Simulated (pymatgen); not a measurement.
# Sr₂ZnMoO₆ seen with X-rays and with neutrons

Sr₂ZnMoO₆ in the tetragonal space group I4/m, with a = 5.587 Å and c = 7.986 Å. The two patterns below are simulations from the same structure, for Fe Kα radiation (1.9373 Å) and neutrons of 1.909 Å (without magnetic scattering). The axis Q = 4π sin θ/λ doesn’t depend on the wavelength, so lines of the same planes stand at the same place.

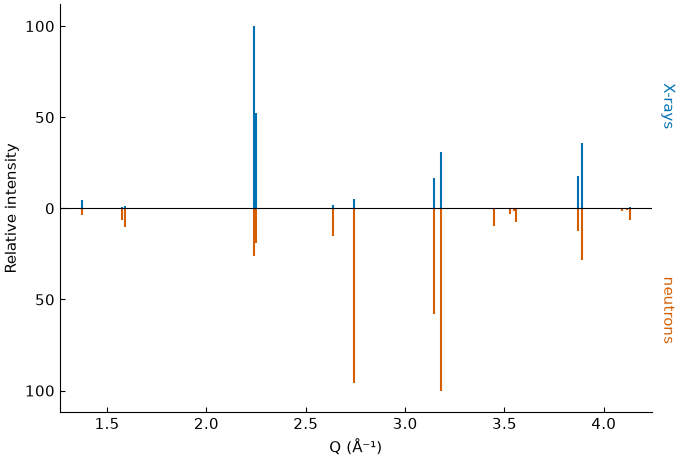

In the range that both cover, (112) (d = 2.808 Å) is the strongest line with X-rays and (220) (d = 1.975 Å) with neutrons. (202) goes from 5 % with X-rays to 96 % with neutrons. (112) goes from 100 % with X-rays to 26 % with neutrons. X-rays scatter from electrons, so Mo with 42 of them outweighs O with 8, and the atoms' scattering falls off towards high Q. Neutrons scatter from nuclei, without such a fall-off, and with scattering lengths that have nothing to do with the number of electrons: 6.7 fm for Mo, 7.0 fm for Sr, 5.7 fm for Zn and 5.8 fm for O. The X-ray pattern was computed with B factors of 0.6 to 0.8 Å², the neutron pattern with B factors of 1.1 to 1.6 Å². Both patterns are scaled to their strongest line in the range shown; lines under about 0.5 % are missing.

Measured cost of the runs behind these results (pymatgen, Sr2ZnMoO6), all on 1 thread of Arm Neoverse V2, shared host:

| run | wall time |
| --- | --- |
| X-ray powder pattern | 1.3 s |
| neutron powder pattern | 1.3 s |
